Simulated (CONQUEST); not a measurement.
## Converge calculation, with input and output: GaAs

The run: converge calculation of GaAs (P1, 8 atoms in the cell). Method and program: Kohn-Sham DFT of a periodic cell, PBE, PseudoDojo NC PBE, no spin polarisation (CONQUEST 1.3).

The structure derives from a Materials Project entry. It belongs to a series of runs on one base structure; here: scf_tolerance = 1e-08.

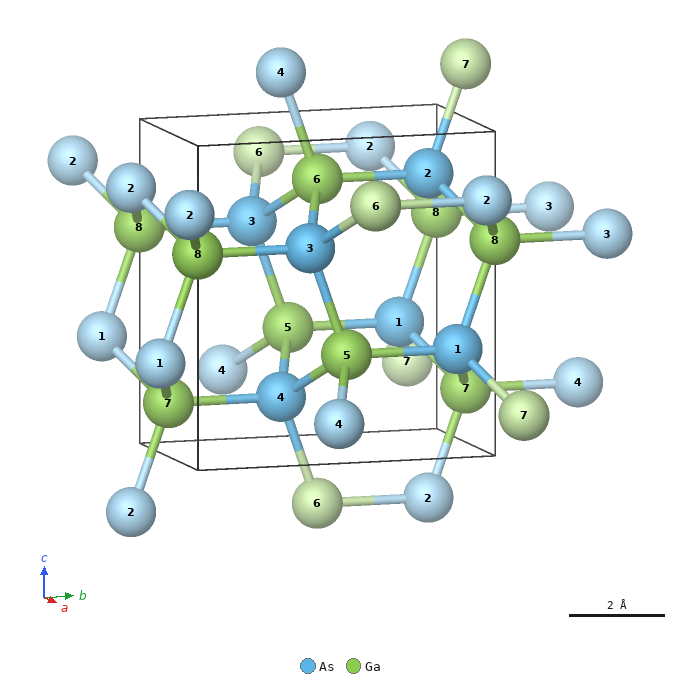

Figure 1. The structure (ball-and-stick view of the cell of the calculation, seen slightly off an axis; neighbours outside the cell are drawn fainter; atoms are numbered from 1 in the order of the input).

**The input**
```
IO.Title GaAs
IO.Coordinates coords.dat
IO.FractionalAtomicCoords T
IO.Iprint 2
IO.Iprint_init 1
General.NumberOfSpecies 2
General.PseudopotentialType hamann
AtomMove.TypeOfRun static
AtomMove.FullStress T
Grid.GridCutoff 120
DM.SolutionMethod diagon
Diag.MPMesh T
Diag.GammaCentred T
Diag.MPMeshX 3
Diag.MPMeshY 2
Diag.MPMeshZ 2
Diag.kT 0.00183747
minE.SCTolerance 1e-08
SC.MaxIters 100
IO.AtomChargeOutput T
%block ChemicalSpeciesLabel
1 74.920 As
2 69.720 Ga
%endblock
```

Run on 1 thread of Intel Xeon (Granite Rapids), 64 GiB of memory available, shared host.

Launched with:
```bash
OMP_NUM_THREADS=1 Conquest
```

**Log**
```
Simulation cell dimensions:     7.5468 a0 x    12.4459 a0 x    13.0714 a0

      Atomic coordinates (a0)
         Atom         X         Y         Z  Species
            1    0.0143   10.8641    4.3844        1
            2    3.7877   10.8641   10.9201        1
            3    0.0337    4.6830    8.7390        1
            4    3.8071    4.6830    2.2033        1
            5    0.0163    6.2140    4.3758        2
            6    3.7897    6.2140   10.9115        2
            7    3.7468   12.4410    2.1763        2
            8    7.5202   12.4410    8.7120        2

         Monkhorst-Pack mesh:   3 x   2 x   2 gamma-centred
        This calculation includes non-local pseudopotentials,
         with a maximum core radius of      8.05697590

    Job title: GaAs
    Job to be run: static calculation

    Ground state search:
      Support functions represented with PAO basis
      1:1 PAO to SF mapping
      Non-spin-polarised electrons
      Solving for the K matrix using diagonalisation
      Using Fermi-Dirac smearing

    Integration grid size:     40 x   64 x   72

    Integration grid spacing:  0.189 a0 x 0.194 a0 x 0.182 a0

    Number of species:  2
    --------------------------------------------------------
    |   #  mass (au)  Charge (e)  SF Rad (a0)  NSF  Label  |
    --------------------------------------------------------
    |   1     74.920      15.000        7.195   18  As     |
    |   2     69.720      13.000        8.362   18  Ga     |
    --------------------------------------------------------
          SCF tolerance:                 0.00000001
          SCF iterations:               100

    The functional used will be GGA PBE96

           radial cut-off to be used is taken to be max PAO cut-off radius for this species:    6.962356

           greatest ang. mom. for making density from PAOs:  2

           radial cut-off to be used is taken to be max PAO cut-off radius for this species:    8.056976

           greatest ang. mom. for making density from PAOs:  2
    Minimum blocs/proc is     2880. Maximum blocs/proc is     2880
    set_atom_dens: In set_atomic_density, electrons :     112.000000000000
 matrix_size & matrix_size_padH =          144         144

    Screened ion int: energy:    -570.778939319093 Ha

    new_SC_potl: Starting.  Tolerance:  0.10000E-07

    PulayMixSC: Starting Pulay mixing, A_up =  0.500 A_dn =  0.500
    PulayMixSC: Spin non-polarised calculation.
          Harris-Foulkes Energy            :      -730.186292062241364 Ha
          GroundState Energy (E-(1/2)TS)   :      -730.186293311979284 Ha
          Free Energy (E-TS)               :      -730.186294561717318 Ha
          DFT Total Energy                 :      -730.122115923441243 Ha
          Total number of electrons        :       112.000000000000483
    PulayMixSC: Pulay iteration     1 residual:              0.12485E-02
          Harris-Foulkes Energy            :      -730.153474475112034 Ha
          GroundState Energy (E-(1/2)TS)   :      -730.153491699879851 Ha
          Free Energy (E-TS)               :      -730.153508924647554 Ha
          DFT Total Energy                 :      -730.151331503577808 Ha
          Total number of electrons        :       112.000047037244201
    PulayMixSC: Pulay iteration     2 residual:              0.45641E-03
          Harris-Foulkes Energy            :      -730.151988235692215 Ha
          GroundState Energy (E-(1/2)TS)   :      -730.152002956159322 Ha
          Free Energy (E-TS)               :      -730.152017676626315 Ha
          DFT Total Energy                 :      -730.151853225028162 Ha
          Total number of electrons        :       112.000074741648973
    PulayMixSC: Pulay iteration     3 residual:              0.15547E-03
          Harris-Foulkes Energy            :      -730.151917778342522 Ha
          GroundState Energy (E-(1/2)TS)   :      -730.151933330465795 Ha
          Free Energy (E-TS)               :      -730.151948882589068 Ha
          DFT Total Energy                 :      -730.151873202395450 Ha
          Total number of electrons        :       112.000091009731250
    PulayMixSC: Pulay iteration     4 residual:              0.28970E-04
          Harris-Foulkes Energy            :      -730.151928633358125 Ha
          GroundState Energy (E-(1/2)TS)   :      -730.151943884067578 Ha
          Free Energy (E-TS)               :      -730.151959134777030 Ha
          DFT Total Energy                 :      -730.151849532669871 Ha
          Total number of electrons        :       112.000091591496158
    PulayMixSC: Pulay iteration     5 residual:              0.15799E-04
          Harris-Foulkes Energy            :      -730.151907068380638 Ha
          GroundState Energy (E-(1/2)TS)   :      -730.151922280860958 Ha
          Free Energy (E-TS)               :      -730.151937493341279 Ha
          DFT Total Energy                 :      -730.151906962162798 Ha
          Total number of electrons        :       112.000092444800799
    PulayMixSC: Pulay iteration     6 residual:              0.23626E-05
          Harris-Foulkes Energy            :      -730.151907190506677 Ha
          GroundState Energy (E-(1/2)TS)   :      -730.151922375696017 Ha
          Free Energy (E-TS)               :      -730.151937560885472 Ha
          DFT Total Energy                 :      -730.151907183947742 Ha
          Total number of electrons        :       112.000092784539049
    PulayMixSC: Pulay iteration     7 residual:              0.77308E-06
          Harris-Foulkes Energy            :      -730.151907142017876 Ha
          GroundState Energy (E-(1/2)TS)   :      -730.151922316218247 Ha
          Free Energy (E-TS)               :      -730.151937490418618 Ha
          DFT Total Energy                 :      -730.151907142166351 Ha
          Total number of electrons        :       112.000093428959104
    PulayMixSC: Pulay iteration     8 residual:              0.44941E-07
          Harris-Foulkes Energy            :      -730.151907101119036 Ha
          GroundState Energy (E-(1/2)TS)   :      -730.151922274395474 Ha
          Free Energy (E-TS)               :      -730.151937447672026 Ha
          DFT Total Energy                 :      -730.151907101145184 Ha
          Total number of electrons        :       112.000093283975559
    PulayMixSC: Pulay iteration     9 residual:              0.20066E-07
          Harris-Foulkes Energy            :      -730.151907081195645 Ha
          GroundState Energy (E-(1/2)TS)   :      -730.151922254049623 Ha
          Free Energy (E-TS)               :      -730.151937426903601 Ha
          DFT Total Energy                 :      -730.151907081200079 Ha
          Total number of electrons        :       112.000092981627986
    PulayMixSC: Pulay iteration    10 residual:              0.51663E-08
    PulayMixSC: Reached SCF tolerance of  0.51663E-08 after     10 iterations
      | Number of electrons      =       112.000093
      |* band energy as 2Tr[K.H] =      -100.111620903639647 Ha
      |  screened ion-ion energy =      -570.778939319092956 Ha
      |  Ha correction           =         1.370769675705232 Ha
      |  XC correction           =       -60.632116357776532 Ha
      | GS Energy as E-(1/2)TS   =      -730.151922254049623 Ha
      | Free Energy as E-TS      =      -730.151937426903601 Ha
      |* Harris-Foulkes energy   =      -730.151907081195645 Ha
      |* DFT total energy        =      -730.151907081200079 Ha
      |  estimated accuracy      =         0.000000000004434 Ha

    force: Forces on atoms (Ha/a0)
    force:  Atom   X              Y              Z
    force:     1  -0.0036942984   0.0008721459  -0.0020687241
    force:     2  -0.0036942984   0.0008721459  -0.0020687241
    force:     3  -0.0019925292  -0.0057293364  -0.0007350052
    force:     4  -0.0019925292  -0.0057293364  -0.0007350052
    force:     5   0.0019936597   0.0022403581   0.0014411446
    force:     6   0.0019936597   0.0022403581   0.0014411446
    force:     7   0.0039791370   0.0028064310   0.0021892030
    force:     8   0.0039791370   0.0028064310   0.0021892030

    force: Maximum force :        0.00572934(Ha/a0) on atom         4 in y direction
    force: Force Residual:        0.00488868 Ha/a0
    force: Total stress:         -4.92554236    -0.27298322     0.10808894 GPa
                            -0.27298322    -2.57304082    -0.16673638
                             0.10808894    -0.16673638    -2.94699154
    force: Average pressure:      3.48185824 GPa

    force: Finished force
    get_E_and_F: Change in energy during last step of electronic optimisation:  0.19923E-07

    BIBLIOGRAPHY: Please consider citing the following references in the conquest.bib file

    CONQUEST:         Bowler2002pt, Miyazaki2004, Nakata2020
    Basis:            Bowler2019
    DM:               Bowler:2006xr
    Pseudopotentials: Hamann2013, Bowler2019
    XC functional:    Perdew1996
```

**File coords.dat**
```
    7.5467921912     0.0000000000     0.0000000000
    0.0000000000    12.4459425960     0.0000000000
    0.0000000000     0.0000000000    13.0714275095
8
  0.0018950000   0.8729010000   0.3354210000 1 T T T
  0.5018950000   0.8729010000   0.8354210000 1 T T T
  0.0044660000   0.3762710000   0.6685560000 1 T T T
  0.5044660000   0.3762710000   0.1685560000 1 T T T
  0.0021595000   0.4992810000   0.3347575000 2 T T T
  0.5021595000   0.4992810000   0.8347575000 2 T T T
  0.4964715000   0.9996040000   0.1664895000 2 T T T
  0.9964715000   0.9996040000   0.6664895000 2 T T T
```

**Key numbers**

- outcome: converged
- space group (tolerance 0.01 Å): P1 (1)
- electrons treated: 112
- free energy: −19868.4464 eV
- Fermi energy of the self-consistent step: −4.505 eV
- gap on the k-point mesh: 0.50 eV
- pressure: 3.48 GPa
- largest force (length of the vector): 0.314 eV/Å
- wall time: 67 s
- peak memory: 1.7 GiB

**Notes**

Settings chosen away from the usual ones: scf_tolerance = 1e-08. The settings depart from the standard set-up of this series, which can bear on the numbers.
